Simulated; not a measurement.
# Relaxation around Tl on the B site in BP

Tl on the B site in BP, a crystal with space group F4̄3m: neutral, in a supercell of 54 atoms whose total spin moment was set to 2 μB. The atoms were relaxed with r²SCAN.

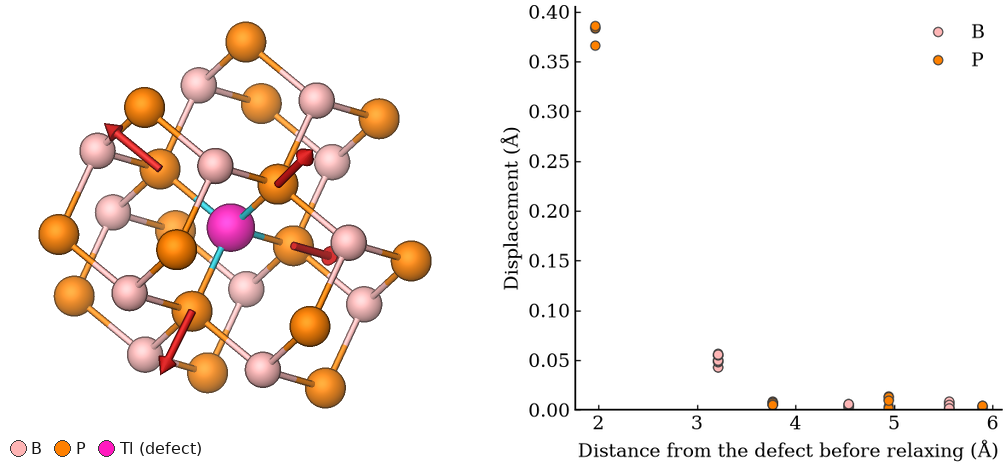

Left: the surroundings of the defect before relaxing, with arrows 4 times as long as the displacements. Right: how far each other atom moves.

The nearest neighbours of the Tl atom are four P. Their distance from it grows from 1.96 to 2.34 Å on average. The largest displacement of another atom is 0.39 Å; beyond 4.8 Å, half the shortest distance between a defect and its periodic image, no atom moves by more than 0.02 Å.

The run (relaxation of atoms, r2SCAN, spin-polarised, TlB26P27, 54 atoms, k-mesh 2×2×2, cutoff 500 eV) took 19 min on 4 threads of Arm Neoverse N1, shared host.
